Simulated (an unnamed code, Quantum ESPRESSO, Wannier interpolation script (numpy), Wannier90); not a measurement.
# VRu: anisotropy of the anomalous Hall effect, part 2 of 2

The moments of VRu are set along different axes. Does the Hall vector follow them, and does its size change?

unnamed code; PBE, plane waves, spinors with spin–orbit coupling; Wannier interpolation.

So far. Step 4 (Sums over the zone): On the meshes from coarse to fine the spin Hall component z:xy at 200 K reads -3, 35 and 28 (hbar/e) S/cm. The value is small, and the last step changes it by about 8. Step 5 (SCF on spinors, the unnamed code): The largest moment ends at 0.49 μB, far under the largest typed one.

## Step 6: Overlaps and projections

Level of this step: PBE plane-wave DFT on spinors with spin-orbit coupling, norm-conserving fully relativistic potentials; Wannier functions (unnamed code).

The Wannier step is made anew for this run.

Trial orbitals: V 4s, V 4p, V 3d, Ru 5s, Ru 5p and Ru 4d (36 spinor functions). The windows are counted from the Fermi energy of the run before: outer to 44.2 eV above it, frozen to 3.0 eV.

Input file input.yaml:

```yaml
crystal:
  lattice:
    - [2.99, 0.0, 0.0]
    - [0.0, 2.99, 0.0]
    - [0.0, 0.0, 2.99]
  atoms:
    - { symbol: V, position: [0.5, 0.5, 0.5], spin: 1.5, spin_axis: [0.57735027, 0.57735027, 0.57735027] }
    - { symbol: Ru, position: [0.0, 0.0, 0.0], spin: 1.5, spin_axis: [0.57735027, 0.57735027, 0.57735027] }
kpoints:
  mp_grid: { grid: [7, 7, 7] }
scf:
  occupations: { method: fermi_dirac, width: 0.05 }
  n_extra_bands: 25
  max_iter: 120
hamiltonian:
  xc: pbe
  pseudopotentials: { kind: nc_fr }
magnetization:
  noncollinear: true
  spin_orbit: true
basis:
  ecutwfc: 910.0
checkpoint:
  read: ck
  post_process_only: true
output:
  wannier:
    kmesh: [5, 5, 5]
    projections:
      - { species: V, l: s, shell: 4 }
      - { species: V, l: p, shell: 4 }
      - { species: V, l: d, shell: 3 }
      - { species: Ru, l: s, shell: 5 }
      - { species: Ru, l: p, shell: 5 }
      - { species: Ru, l: d, shell: 4 }
    seedname: w
    disentanglement: { window: [12.94, 65.33], frozen_window: [12.94, 24.15] }
```

On the command line:

```bash
dft run input.yaml --threads 2 --pin off --max-ram 6144MiB --backend cpu --events-out ev --progress --plain --runs-dir out
```

Numbers of over 12 decimals in the logs are rounded to 6 here.

Log:

```text
[...]
V: the file doesn't list 4p, so it is added from the neutral free atom
Ru: the file doesn't list 5p, so it is added from the neutral free atom
[...]
Crystal: 2 atoms, lattice volume = 26.731 Å³
Basis set: ecut = 910 eV, 1743 PW (Γ)
Bands: 54, of which v1, the nominal top of the filled ones, is band 29 counted from 1 (28 counted from 0)
Symmetry: 6 space group operations + 6 with time reversal
[...]
--- Band table (eV; the first three rows and the last of 44) ---
  k-point 0: bands = [... 25 lower, 19.0723, 19.1698, 19.2080, 21.7192, 21.7193, 21.9765, 21.9765, 23.1852, ... 21 higher]
  k-point 1: bands = [... 25 lower, 19.0600, 19.2029, 19.3026, 21.3558, 21.6120, 21.8600, 22.1161, 22.5582, ... 21 higher]
  k-point 2: bands = [... 25 lower, 18.9826, 19.6090, 19.6892, 20.4158, 20.6779, 21.4057, 21.4570, 21.9104, ... 21 higher]
  k-point 43: bands = [... 25 lower, 19.0474, 19.0905, 19.1529, 21.5324, 21.5377, 21.5840, 21.5902, 22.5336, ... 21 higher]
[key lines of the parts left out:]
Magnetization: |M| = 0.5051 μB,  M = (+0.2916, +0.2916, +0.2916) μB
Free energy (F): -4759.052493 eV
Fermi energy:    21.150910 eV
```

The job ended after 1.9 min (2 threads of Arm Neoverse V2, shared host; peak memory 1.3 GiB; 3.8 min of CPU time).

The run warns that some states missed the solver's threshold; the test on the path below shows whether that reached the model.

The run wrote the overlaps, projections and energies for the next step.

## Step 7: Berry-phase sums

The script again builds its own model from the overlaps and sums it.

Input file berry.in:

```
seed = w
model = projections
fermi_energy = 21.15091
temperature = 200
threads = 2
electrons = 13
moments = 0.285 0.285 0.285  -0.027 -0.027 -0.027
meshes = 15 15 15  35 35 35  55 55 55
reduce_mesh = true
outer_window = 12.94 65.21
frozen_window = 12.94 24.15
subspace_iterations = 15
spread_steps = 150
start = atomic
broadening = 0.05
plane = -0.0 -0.5 -0.5  0 1 0  0 0 1
plane_points = 61
node_window = 0.2
node_mesh = 14
tight_binding_limit = true
bands_file = bands.tsv
path = 0 0 0  0 0.5 0  0.5 0.5 0  0 0 0  0.5 0.5 0.5  0 0.5 0
check_window = 1.5
```

On the command line:

```bash
python berry.py berry.in
```

Log:

```text
Wannier interpolation of Berry-phase quantities

 bands 86, functions 36, k-points 125 (5 5 5), neighbours 6
 states in the outer window: 64 to 69; frozen: 20 to 22
 subspace: Omega_I = 27.1985 A^2 after 15 iterations; least singular value of the projections 3.55e-02; spread descent 49 steps; share on the trial orbitals 0.9873
 total spread 43.7855 A^2
   n      centre (A)                     spread (A^2)
   1    1.4950    1.4950    1.4950     1.5059
   2    1.4950    1.4950    1.4950     1.5065
   3    1.4950    1.4950    1.4950     1.8604
   4    1.4950    1.4950    1.4950     1.8691
   5    1.4950    1.4950    1.4950     1.8604
   6    1.4950    1.4950    1.4950     1.8691
[...]
sums are averaged over 12 operations of the point group (6 with time reversal)
 Fermi level of the model for 13 electrons at 200 K: 21.1724 eV (+21 meV from the typed one)

 bands on the path within 1.5 eV of the Fermi level: miss against the run's own, r.m.s. 15.8 meV, largest 87 meV (1115 levels)
 model ready after 18 s

 anomalous Hall conductivity at the Fermi level (S/cm)
   mesh            T = 0: yz          zx          xy    |  T: yz          zx          xy       seconds   points summed
   15   15   15       -151.1      -151.1      -151.1  |      -101.4      -101.4      -101.4       5.8      3375
   35   35   35        -70.1       -70.1       -70.1  |      -143.1      -143.1      -143.1       9.4      5500
   55   55   55       -145.2      -145.2      -145.2  |      -144.9      -144.9      -144.9      30.5     18250
 mesh 15 15 15: spin Hall z:xy x:yz y:zx    -286.3    -286.3    -286.3; orbital    4582.3    4582.3    4582.3; Nernst  -3.912  -3.912  -3.912
 mesh 35 35 35: spin Hall z:xy x:yz y:zx    -169.2    -169.2    -169.2; orbital    4836.8    4836.8    4836.8; Nernst  -1.258  -1.258  -1.258
 mesh 55 55 55: spin Hall z:xy x:yz y:zx    -236.8    -236.8    -236.8; orbital    4729.4    4729.4    4729.4; Nernst  -0.310  -0.310  -0.310
 without the off-diagonal position elements, mesh 35 35 35, at T:      -142.2      -142.2      -142.2
 largest part removed by the averaging on the shifted mesh 15 15 15 (noise of model and mesh): ahc 48, shc 450, ohc 384

 at the Fermi level, T = 200 K: states below 12.999, density of states 2.667 /eV a cell
 anomalous Nernst conductivity yz zx xy (A/(m K)):    -0.310    -0.310    -0.310
 plasma energies xx yy zz (eV):    6.231    6.231    6.231
 spin moment of the model (muB):    0.333    0.333    0.333
 orbital moment about the atoms (muB):  -0.0058  -0.0058  -0.0058
 spin Hall conductivity ((hbar/e) S/cm); rows current, columns field
   x         0.0      117.3     -117.3
           -97.4       40.6     -236.8
            97.4      236.8      -40.6
   y       -40.6       97.4      236.8
          -117.3        0.0      117.3
          -236.8      -97.4       40.6
   z        40.6     -236.8      -97.4
           236.8      -40.6       97.4
           117.3     -117.3        0.0
 orbital (atom-centred) Hall conductivity ((hbar/e) S/cm); rows current, columns field
   x         0.0       34.6      -34.6
            -9.3        6.3     4729.4
             9.3    -4729.4       -6.3
   y        -6.3        9.3    -4729.4
           -34.6        0.0       34.6
          4729.4       -9.3        6.3
   z         6.3     4729.4       -9.3
         -4729.4       -6.3        9.3
            34.6      -34.6        0.0
[...]
curvature map on 61 x 61 points: largest |Omega| x y z (A^2)       15.0      423.5      423.4

 touching points of neighbouring bands within 0.2 eV: 40 found (26 s; the search isn't exhaustive)
    k (fractional)              lower band  E-EF (eV)  Chern number
  -0.4730  -0.4730   0.0249        9      -0.049 line or unresolved
  -0.4708   0.0234  -0.4749        9      -0.053 line or unresolved
   0.0234  -0.4708  -0.4749        9      -0.053 line or unresolved
   0.1066  -0.5000  -0.2216       13      -0.199 line or unresolved
  -0.5000   0.1066  -0.2216       13      -0.199 line or unresolved
  -0.2216  -0.5000   0.1067       13      -0.199 line or unresolved
  -0.5000  -0.2216   0.1067       13      -0.199 line or unresolved
  -0.2216   0.1066  -0.5000       13      -0.199       -1
   0.1066  -0.2216  -0.5000       13      -0.199       -1
   0.2549   0.2549   0.0314       14       0.159 line or unresolved
   0.2550   0.0314   0.2549       14       0.159 line or unresolved
   0.0314   0.2550   0.2549       14       0.159 line or unresolved
   0.0512  -0.3013   0.2498       14       0.140 line or unresolved
  -0.3013   0.0512   0.2498       14       0.140 line or unresolved
   0.1731   0.1731   0.0003       13       0.150 line or unresolved
   0.0003   0.1731   0.1731       13       0.150 line or unresolved
   0.1731   0.0003   0.1731       13       0.150 line or unresolved
   0.0864   0.0864  -0.4148       16       0.183 line or unresolved
   0.0864  -0.4148   0.0863       16       0.183 line or unresolved
  -0.4148   0.0864   0.0863       16       0.183 line or unresolved
  -0.2964   0.0456   0.2461       14       0.131 line or unresolved
   0.0456  -0.2964   0.2461       14       0.131 line or unresolved
   0.2460   0.0455  -0.2963       14       0.130 line or unresolved
   0.0455   0.2460  -0.2963       14       0.130 line or unresolved
   0.2460  -0.2964   0.0456       14       0.130 line or unresolved
  -0.2964   0.2460   0.0456       14       0.130 line or unresolved
  -0.0314  -0.2550  -0.2549       14       0.159 line or unresolved
  -0.2550  -0.0314  -0.2549       14       0.159 line or unresolved
  -0.2549  -0.2549  -0.0314       14       0.159 line or unresolved
   0.3798   0.1441  -0.0110       16       0.162 line or unresolved
   0.1441   0.3798  -0.0110       16       0.162 line or unresolved
   0.3798  -0.0109   0.1441       16       0.162 line or unresolved
  -0.0109   0.3798   0.1441       16       0.162 line or unresolved
  -0.0110   0.1441   0.3798       16       0.162 line or unresolved
   0.1441  -0.0110   0.3798       16       0.162 line or unresolved
  -0.1000   0.2668   0.2281       13       0.168 line or unresolved
   0.2668  -0.1000   0.2281       13       0.168 line or unresolved
   0.2281  -0.1000   0.2668       13       0.168 line or unresolved
  -0.1000   0.2281   0.2668       13       0.168 line or unresolved
   0.2668   0.2281  -0.1000       13       0.168 line or unresolved

 done after 103 s
```

The job ended after 1.7 min (2 threads; peak memory 0.57 GiB; 2.6 min of CPU time).

Counting electrons on the dense mesh moves the Fermi energy by +21 meV from the typed one; the mesh and smearing of the self-consistent run and the miss of the model all enter. All sums of the script use the moved value.

The model follows the run's bands within 1.5 eV of the Fermi energy to 16 meV r.m.s. and 87 meV at worst, inside the 50 and 400 meV that were set as limits.

On the meshes from coarse to fine the Hall conductivity along the spin axis at 200 K reads -176, -248 and -251 S/cm. The last step changes it by about 1 %.

T = 200 K, mesh [55, 55, 55]. Anomalous Hall conductivity, yz = zx = xy against shift of the Fermi energy, zero at the neutral filling:

```
shift of the Fermi energy (eV)  anomalous Hall conductivity, yz = zx = xy (S/cm)
                          -1.4                                              2.40
                          -1.2                                              18.1
                          -1.0                                              -3.9
                          -0.8                                                -5
                          -0.6                                              56.1
                          -0.4                                              57.1
                          -0.2                                              -124
                           0.0                                              -145
                           0.2                                             -57.3
                           0.4                                             -51.9
                           0.6                                              -446
                           0.8                                               256
                           1.0                                               293
                           1.2                                               670
                           1.4                                              -944
```

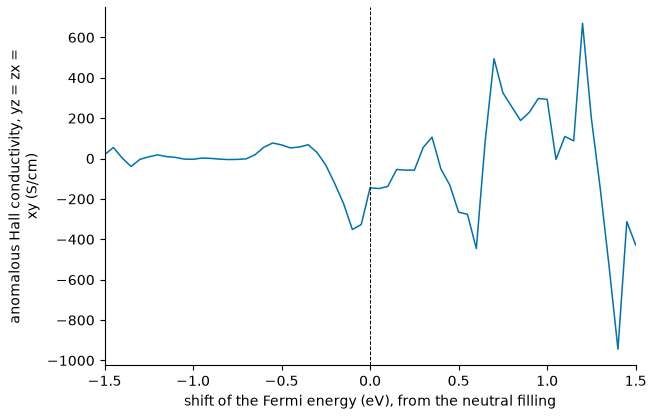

Anomalous Hall conductivity, yz = zx = xy against shift of the Fermi energy.

## Step 8: The runs together

```
                          run  Hall conductivity along the spin axis (S/cm)  miss along the path near the Fermi energy, r.m.s. (eV)  Hall vector (S/cm)
spin along (0.00, 0.00, 1.00)                                          -273                                                  0.0155        (0, 0, -273)
spin along (0.58, 0.58, 0.58)                                          -251                                                  0.0158  (-145, -145, -145)
```

## Step 9: Results

```json
{"Hall conductivity along the spin axis, spin along (0.00, 0.00, 1.00)": "-273 S/cm", "Hall conductivity along the spin axis, spin along (0.58, 0.58, 0.58)": "-251 S/cm"}
```

The part along the spin axis is -273 and -251 S/cm for the axes in turn, a spread of 8.1 % of the largest, against a last mesh step of up to 10 S/cm. In doubt for spin along (0.00, 0.00, 1.00): the spin Hall value (its sign changes between the meshes; on the coarsest mesh the averaging over the point group removed a part that isn't small against it). The free energies of the axes agree within 0.05 meV a cell, too close to name an easy axis. Only the intrinsic part is computed; wherever there are carriers, scattering adds side-jump and skew parts of either sign. The moments ended far under the typed ones, so the state and its Hall response may hang strongly on the settings.

[Logs and program files are shortened in this print: banners, set-up blocks, solver, clock and traceback lines can be left out without a mark of their own.]

[Logs are printed without paths, hosts, clocks, repeated set-up lines and the standing remarks that a program may print on its own settings, such as how far it seeks lower states.]

[Hosts, paths, dates, database ids (printed as entryN), source tags and the programs' standing remarks are cut or masked in the printed files.]

[Where a cell is said to come from a database of computed structures, the database is the Materials Project.]

[Lattice constants of own cells that a recipe calls measured were typed without a cited source.]

[This study's Quantum ESPRESSO runs used version 7.5.]
